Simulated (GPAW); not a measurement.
# SrTiO₃: electron bands

Tausonite (SrTiO₃), cubic, space group Pm3̄m (No. 221), a = 3.905 Å. The plot shows bands computed with PBE in GPAW (a plane-wave cutoff of 600 eV). Dots are the computed points. Zero is the top of the valence band.

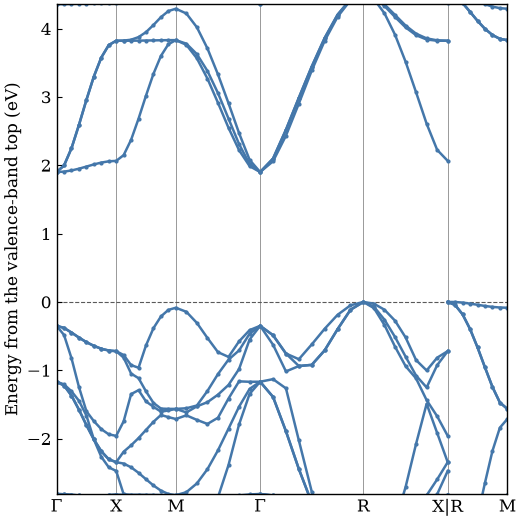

Along this path the valence-band top lies at R and the conduction-band bottom at Γ. That makes an indirect gap of 1.90 eV. Vertical transitions start at 2.25 eV, at Γ. PBE as a rule gives too small a gap, so the measured one is probably larger.

Measured cost of this study's runs, whether or not they are used above (GPAW, PBE, SrTiO3, 5 atoms, cutoff 600 eV), all on 4 MPI ranks of Arm Neoverse N1, shared host:

| run | k-mesh | wall time |
| --- | --- | --- |
| SCF | 6×6×6 | 19 s |
| bands | – | 23 s |

Each time is that of one step. Some steps read the files of earlier runs, which need not all be listed here.
